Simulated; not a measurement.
# Magnetic order in a calculation of NiF₃

NiF₃ in the trigonal space group R3̄. Collinear spins, LDA+U. Red arrows stand for moments up, blue ones for moments down; the arrows' direction in space is only a way to draw them. Other atoms are drawn small. Thin lines mark a cell that repeats in the calculation.

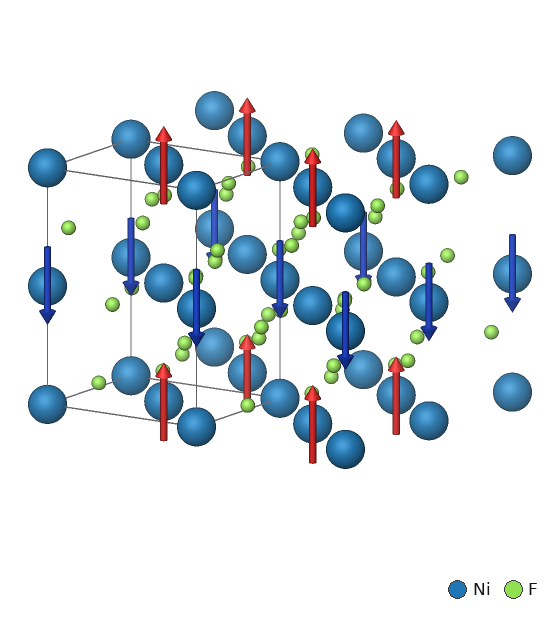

Two of the four Ni atoms in this cell carry 1.62 μB each, as the program attributes them to the atoms. Weaker moments, up to 0.14 μB on Ni, have no arrow. Counted once each, as many moments point up as down, so the order is antiferromagnetic; the picture shows some atoms more than once. Seen from any one Ni atom, of the 6 Ni at 4.75 Å, 2 are parallel and 4 antiparallel; of the 6 Ni at 5.12 Å, 2 are parallel and 4 antiparallel; all six Ni at 6.99 Å are parallel. Whether this order is the lowest in energy takes runs of other orders to tell.

Run time: 42 s on 4 threads of AMD EPYC 9R14 (Zen 4), shared host (SCF, LDA+U, spin-polarised, NiF3, 16 atoms, k-mesh 8×4×8, cutoff 420 eV).
